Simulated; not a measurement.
## WS2 (2H monolayer): band gap by G0W0 on PBEsol

Aim: the quasiparticle gap of WS2 (2H monolayer), starting from PBEsol.

Method: PBEsol, then G0W0 on it, plane waves, PAW.

**Experimental background.**

- Gap 2.72 eV: quasiparticle gap from STS in WS2 area away from isolated Mo atoms; STS; 87 K; monolayer on graphite (“Microscopic basis for the band engineering of Mo1−xWxS2-based heterojunction”, 2015, pmc:4595798).

- Gap 2.14 eV: transport (quasiparticle) gap of monolayer from electron and hole threshold voltage difference; ionic liquid gated FET transport; 240 K; monolayer (exfoliated monolayer on SiO2/Si covered by DEME-TFSI ionic liquid) (“Mono- and Bilayer WS2 Light-Emitting Transistors”, 2014, arxiv:1403.7551).

- Gap 2.73 eV: single-particle (quasiparticle) direct gap at K; two-photon photoluminescence excitation; monolayer (mechanically exfoliated monolayer) (“Exciton Binding Energy of Monolayer WS2”, 2014, arxiv:1403.5108).

- Gap 1.968 eV: optical gap, neutral A exciton emission at K from PL; photoluminescence; monolayer (CVD-grown on Si/SiO2, flakes dispersed in ethanol for PL) on SiO2/Si (“Interface Kinetics Assisted Barrier Removal in Large Area 2D-WS2 Growth to Facilitate Mass Scale Device Production”, 2021, pmc:7829995).

- Gap 1.93 eV: optical gap, neutral exciton photoluminescence peak; photoluminescence, Lorentzian fit; 300 K; monolayer (CVD islands on graphene/SiC, ambient conditions) on single-layer and bilayer graphene on 6H-SiC(0001) (“Nanoscale mapping of quasiparticle band alignment”, 2019, pmc:6650412).

This is a selection; 30 further reports are not listed.

## (1) The structure

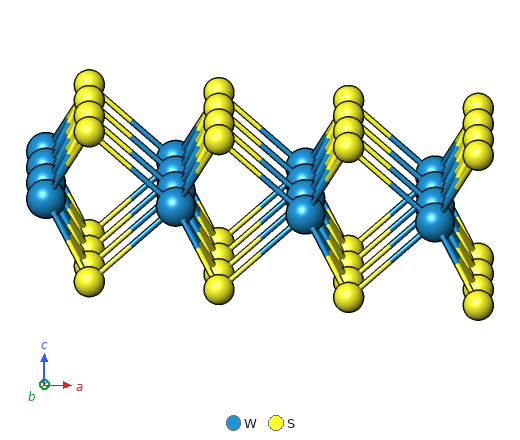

Start, viewed nearly edge on; tungsten blue, sulfur yellow. 4×4×1 cells are drawn.

The cell holds 3 atoms: 1 W and 2 S. Cell: a = 3.124 Å, b = 3.124 Å, c = 29.500 Å, α = 90.0°, β = 90.0°, γ = 120.0°. Vacuum lies along c.

The structure was relaxed with PBEsol-D3(BJ). The runs that relaxed it are not among those shown. Spin-orbit coupling is left out unless a step names it. The default PAW set here is soft_1. Its files were made with PBE; for other functionals the partial waves and projectors stay those of PBE. The Coulomb interaction is cut off across the vacuum.

## (2) Bands along the symmetry lines

Levels along a band path, at the cheap level, show where the edges lie and whether the meshes to come will hold them.

This step: DFT, PBEsol, plane waves, PAW.

File input.yaml:

```yaml
crystal:
  lattice:
    - [3.1238732763, 0.0, 0.0]
    - [-1.5619366381, 2.7053536155, 0.0]
    - [0.0, 0.0, 29.5]
  atoms:
    - { symbol: W, position: [0.3333333333, 0.6666666667, 0.5] }
    - { symbol: S, position: [0.6666666667, 0.3333333333, 0.5533090609] }
    - { symbol: S, position: [0.6666666667, 0.3333333333, 0.4466909391] }
  periodic: [true, true, false]
kpoints:
  mp_grid: { grid: [9, 9, 1] }
  band_path:
    path:
      - [0, 0, 0]
      - [0.5, 0, 0]
      - [0.3333333333333, 0.3333333333333, 0]
      - [0, 0, 0]
    npoints: 10
hamiltonian:
  xc: pbesol
  pseudopotentials: { kind: paw, paw: { folder: "./paw" } }
scf:
  occupations: { method: fermi_dirac, width: 0.02 }
  n_extra_bands: 5
output:
  eigenvalues: true
  write_density: true
  write_potential: true
  elf: true
  volumetric_format: npy
```

The run is started by

```sh
dft run input.yaml --threads 3 --pin off --max-ram 92160MiB --backend cuda --events-out ev --progress --plain --runs-dir out --devices 1 --max-vram 13GiB
```

Numbers of over 12 decimals in the logs are rounded to 6 here.

What it wrote:

```text
Warning: <dir> the record states the generating functional pbe (its physics header spells it `PBE`), which answers neither for hamiltonian.xc's functional nor for the pbesol family's — results may be inconsistent (PPs are generated against a specific XC)
Warning: <dir> the record states the generating functional pbe (its physics header spells it `PBE`), which answers neither for hamiltonian.xc's functional nor for the pbesol family's — results may be inconsistent (PPs are generated against a specific XC)
scf.n_extra_bands = 5 over 13 filled bands (N_el = 26.0): the run solves 18 bands
GPUs: using 1 of 1 available (devices: 1).
Engine: dft, x86_64-unknown-linux-gnu
Pseudopotentials: kind: paw
Pseudopotential: W, paw, valence charge 14, recommended cutoff 420 eV (normal), <dir>
Pseudopotential: S, paw, valence charge 6, recommended cutoff 420 eV (normal), <dir>
Functional definition: PBEsol
  exchange = pbesol_x
  correlation = pbesol_c
device memory: the entry about to start is reckoned to put 1.6 GiB on a device that reports 64.5 GiB free (of which the cap on the GPU budget leaves the run 13.0 GiB)
GPU FFT provider: cuFFT
GPU libraries: cuBLAS 13.8.2, cuFFT 12.4.0, cuSOLVER 12.3.4
Crystal: 3 atoms, lattice volume = 249.310 Å³
Basis set: ecut = 420 eV, 4827 PW (Γ)
Bands: 18, of which v1, the nominal top of the filled ones, is band 13 counted from 1 (12 counted from 0)
Symmetry: 12 space group operations
Space group: P-6m2 (ITA 187), of the structure as read, at distance tolerance 6.3e-5 Å
k-points: 12 of 81 (time reversal used)
Non-local potential: W, projectors of the file, l = 0: 3, l = 1: 2, l = 2: 2, l = 3: 1
Non-local potential: S, projectors of the file, l = 0: 2, l = 1: 2, l = 2: 1
PAW form: soft (Blöchl's): semilocal exchange-correlation on the pseudo side does not see the compensation charge
PAW frozen core: W, regenerated for the run's functional, and the local potential with it (the file was generated under x = pbe(κ = 0.804, μ = 0.219515), c = pbe(β = 0.066725))
PAW frozen core: S, regenerated for the run's functional, and the local potential with it (the file was generated under x = pbe(κ = 0.804, μ = 0.219515), c = pbe(β = 0.066725))
PAW one-centre angular grid: W, 590 points (default); XC on 64 Gauss nodes
PAW one-centre angular grid: S, 110 points (default); XC on 64 Gauss nodes
Initial density: superposition of atomic densities (neutral atoms: chi_scale 0, normalization atom)
Initial wavefunctions: pseudopotential atomic-orbital guess
GPU buffer pool allocated for 115200 grid points (all kernels)
GPU transforms: local potential and band sums: pruned to the plane-wave sphere, on 24×24×200
Functional: x = pbesol(κ = 0.804, μ = 0.123457), c = pbesol(β = 0.046)
SCF iter   1: F=—  HF=-12030.508821 eV  |F-HF|=—  |Δ(HF+E_count)|=         —  Δρ=2.07e-2  dr2=1.29e0  ethr=3.10e-3  ⟨swp⟩=19.8  Hψ=2639  notcnv=0
preconditioner: auto → none  [insulator: Δε(μ)=2.007 eV  Ē_g=9.815 eV  σ=0.020 eV  W_gap=1.00  n_scr=16 (ndim 8)  ℏωp=10.0 eV  f_vac=0.756  D(μ)=0.00/eV (n_scr^D=0)  ε∞_Penn≈2.0]
SCF iter   2: F=—  HF=-12030.094964 eV  |F-HF|=—  |Δ(HF+E_count)|=   4.14e-1  Δρ=8.09e-3  dr2=1.20e-1  ethr=3.10e-3  ⟨swp⟩=5.0  Hψ=684  notcnv=0  defer=12
SCF iter   3: F=—  HF=-12030.087226 eV  |F-HF|=—  |Δ(HF+E_count)|=   7.74e-3  Δρ=4.86e-3  dr2=1.36e-1  ethr=4.62e-4  ⟨swp⟩=4.1  Hψ=518  notcnv=0  defer=12
SCF iter   4: F=—  HF=-12030.074794 eV  |F-HF|=—  |Δ(HF+E_count)|=   1.24e-2  Δρ=3.41e-3  dr2=6.33e-2  ethr=4.62e-4  ⟨swp⟩=4.0  Hψ=485  notcnv=0  defer=12
SCF iter   5: F=—  HF=-12030.066250 eV  |F-HF|=—  |Δ(HF+E_count)|=   8.54e-3  Δρ=1.66e-3  dr2=1.72e-2  ethr=2.43e-4  ⟨swp⟩=2.1  Hψ=257  notcnv=0  defer=12
SCF iter   6: F=—  HF=-12030.064617 eV  |F-HF|=—  |Δ(HF+E_count)|=   1.63e-3  Δρ=2.34e-4  dr2=1.03e-4  ethr=6.61e-5  ⟨swp⟩=4.0  Hψ=430  notcnv=0  defer=12
SCF iter   7: F=—  HF=-12030.064686 eV  |F-HF|=—  |Δ(HF+E_count)|=   6.85e-5  Δρ=1.46e-4  dr2=1.22e-4  ethr=3.96e-7  ⟨swp⟩=4.1  Hψ=539  notcnv=0  defer=12
SCF iter   8: F=—  HF=-12030.064686 eV  |F-HF|=—  |Δ(HF+E_count)|=   6.85e-7  Δρ=3.49e-5  dr2=6.61e-6  ethr=3.96e-7  ⟨swp⟩=3.3  Hψ=326  notcnv=0  defer=12
SCF iter   9: F=—  HF=-12030.064811 eV  |F-HF|=—  |Δ(HF+E_count)|=   1.24e-4  Δρ=1.16e-5  dr2=9.97e-7  ethr=2.54e-8  ⟨swp⟩=3.4  Hψ=459  notcnv=0  defer=12
SCF iter  10: F=—  HF=-12030.064811 eV  |F-HF|=—  |Δ(HF+E_count)|=   1.72e-7  Δρ=4.65e-6  dr2=1.00e-7  ethr=3.83e-9  ⟨swp⟩=3.0  Hψ=388  notcnv=0  defer=12
SCF iter  11: F=-12030.064811 eV  HF=-12030.064811 eV  |F-HF|=9.96e-9  |Δ(HF+E_count)|=   1.76e-8  Δρ=1.62e-6  dr2=1.12e-8  ethr=3.85e-10  ⟨swp⟩=16.2  Hψ=970  notcnv=0
SCF 1 converged in 11 iterations: F = -12030.064811 eV  dr2 = 1.12e-8
  greatest PAW one-centre occupation: 0.999 electrons in one spin orbital (limit 2), on the W atom at site 0 (counted from 0), in its partial waves of l = 0
device memory: the entry about to start is reckoned to put 1.6 GiB on a device that reports 57.7 GiB free (of which the cap on the GPU budget leaves the run 13.0 GiB)
NSCF: frozen V_eff on 31 k-points, pencils in batches of 32, up to order 80
WARN: The output density's exchange-correlation potential varies sharply where the density is thin. Do not read a vacuum level from v_tot or v_xc, or from such a field of the output density. On a cell that repeats whose density bears no net charge and no dipole along the vacuum's axis use v_es (v_loc + v_h of the components); under efield.dipole_correction with no amplitude use v_es + v_field, which holds any externa [...]
SCF converged after 11 iterations
Free energy (F): -12030.064811 eV
Harris-Foulkes:  -12030.064811 eV  (|F-HF|=9.96e-9)
Internal energy: -12030.064811 eV  (E = F + TS)
E sigma→0 (E₀):  -12030.064811 eV
Fermi energy:    -4.698739 eV
--- Per-component energies (eV) ---
  E_band       = -622.911574
  E_kinetic    = 635.919401
  E_local      = -44519.928944  (includes V_loc(G=0)·N_el)
  E_nonlocal   = 46.871512
  E_hartree    = 21897.843627
  E_xc         = -443.113620
  E_vxc        = -397.829578  (∫ρ·V_xc dr)
  E_paw        = -9635.783228  (= ΣΔE_a)
  E_vpaw       = -183.641005  (= ΣTr[D̂ρ^β])
  E_aug_tail   = 0.000154  (compensation charges beyond the density's cutoff)
  E_ewald      = 19987.780531
  E_core_change = 0.345757  (= ΣΔE_core)
  E_smearing   = -0.000000  (= −TS)
  E_closure    = -0.000000  (closes the sum)
  Σ components = -12030.064811   (vs F -12030.064811, Δ=0.00e0)
--- Band table (eV; the first three rows and the last of 12) ---
  k-point 0: bands = [... 9 lower, -7.9774, -7.2314, -7.2314, -5.9253, -2.6663, -2.6663, -2.5077, -2.5077, ... 1 higher]
  k-point 1: bands = [... 9 lower, -8.3194, -7.5600, -7.0566, -6.0106, -3.0238, -2.8174, -2.6966, -2.2845, ... 1 higher]
  k-point 2: bands = [... 9 lower, -8.2136, -7.7713, -7.3023, -6.5022, -3.4496, -2.9966, -2.5730, -1.5669, ... 1 higher]
  k-point 11: bands = [... 9 lower, -9.6232, -9.0722, -8.1697, -5.7114, -3.6750, -2.4573, -1.5082, 0.1725, ... 1 higher]
```

The job ended after 18 s (1 × NVIDIA H100 80GB HBM3 (shared by 6 runs) with 3 threads of AMD EPYC 7R13 (Zen 3), shared host; peak memory 0.93 GiB).

The column dr2 measures how far the density is from self-consistency, as an energy; F and HF (Harris–Foulkes) agree once it is small.

This step gave:

```
filled bands                    : 13
gap                             : 1.990 eV
valence top at                  : K
conduction bottom at            : k = (0.167, 0.167, 0.000)
least direct gap                : 2.036 eV
cell height                     : 29.5 Å
thickness between outer atoms   : 3.145 Å
ionisation potential (top face) : 5.711 eV
electron affinity (top face)    : 3.721 eV
```

The gap is indirect, with the least direct gap 0.05 eV higher.

The electronic bands at the labelled points (eV, zero at the top of the highest nominally filled band):

```csv
point,band 10,band 11,band 12,band 13,band 14,band 15,band 16,band 17
Γ,-2.27,-1.52,-1.52,-0.21,3.05,3.05,3.20,3.20
M,-3.43,-2.24,-1.13,-0.98,3.11,3.48,4.08,4.90
K,-3.91,-3.36,-2.46,0.00,2.04,3.25,4.20,5.88
Γ,-2.27,-1.52,-1.52,-0.21,3.05,3.05,3.20,3.20
```

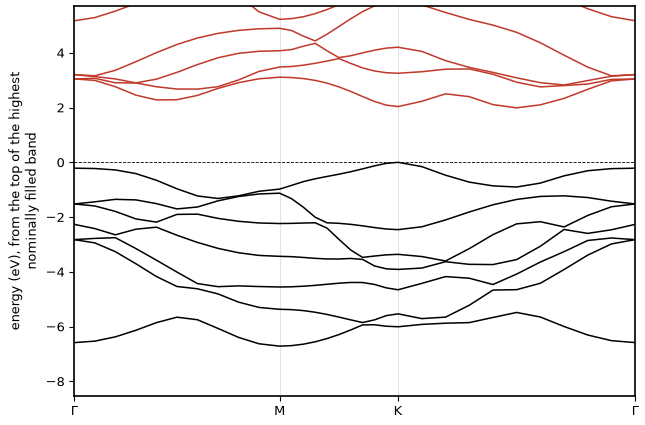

Electronic bands along the path; lines of filled and empty bands in two colours.

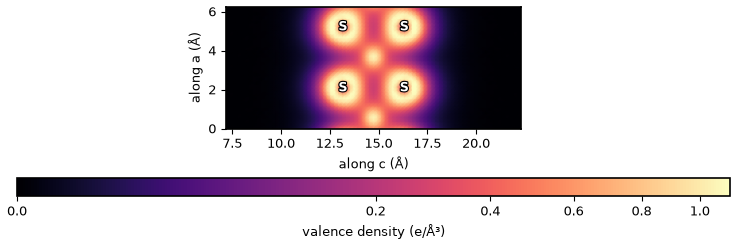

Valence density in the ca plane at fractional y = 0.333, with atoms of S within 0.2 Å of it. It is the smooth field of the valence electrons, not physical close to the nuclei. The colour scale is stretched toward low values. The far vacuum is left out of the map.

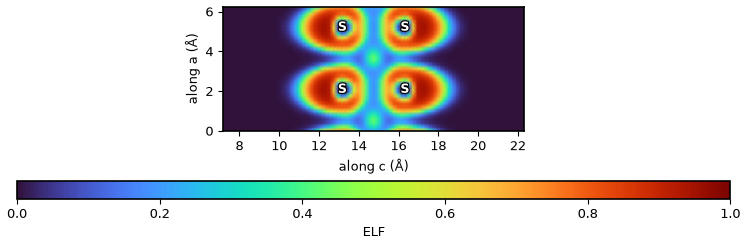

ELF in the ca plane at fractional y = 0.333, with atoms of S within 0.2 Å of it. It is the smooth field of the valence electrons, not physical close to the nuclei. The far vacuum is left out of the map.

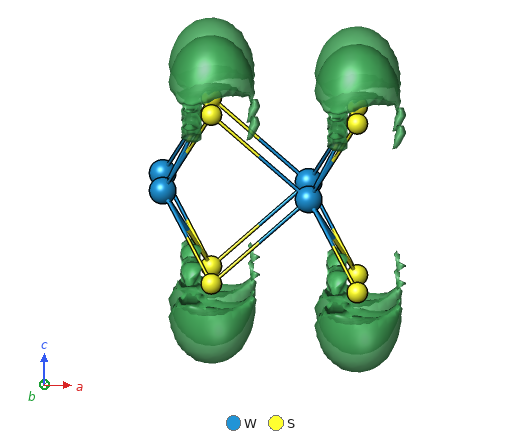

Surface of ELF = 0.85. 2×2×1 cells are drawn.

[end of part 1 of 2]

[Paths, hosts, dates, memory and timing lines, banners, echoed tables and standing remarks are left out of the program output.]

[Logs are printed without paths, hosts, clocks, repeated set-up lines and the standing remarks that a program may print on its own settings, such as how far it seeks lower states.]

[Runs of the session that timed out or met a known fault of the program may be left out.]

[Cells called generated may have been cut or substituted from an entry of the Crystallography Open Database or the Materials Project.]

[Hosts, paths, dates, database ids (printed as entryN), source tags and the programs' standing remarks are cut or masked in the printed files.]
